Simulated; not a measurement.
# Na₂Al₂B₂O₇ seen along its three axes

Na₂Al₂B₂O₇, trigonal, space group P3̄1c (No. 163), with a = 4.776 Å and c = 14.948 Å. The picture shows the structure after relaxing cell and atoms with LDA.

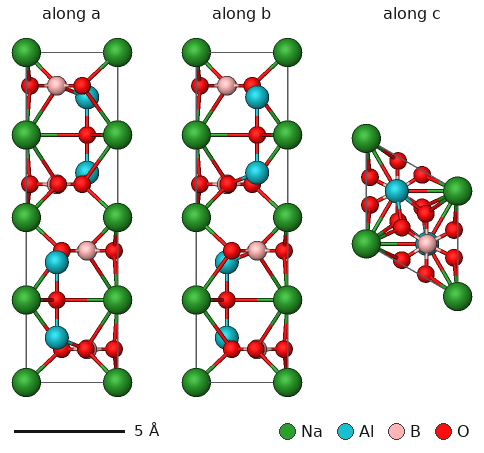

Down c the outline of the cell is a rhombus with angles of 60° and 120°, 4.78 Å on a side. The other two views show the cell's height c = 14.95 Å.

Atoms that lie behind one another merge in such a view: the 42 balls drawn show at 32 places down a, 32 places down b and 18 places down c.

The run (cell relaxation, LDA, Na2Al2B2O7, 26 atoms, k-mesh 4×4×2, cutoff 420 eV) took 41 s on 8 threads of Arm Neoverse N1, shared host.
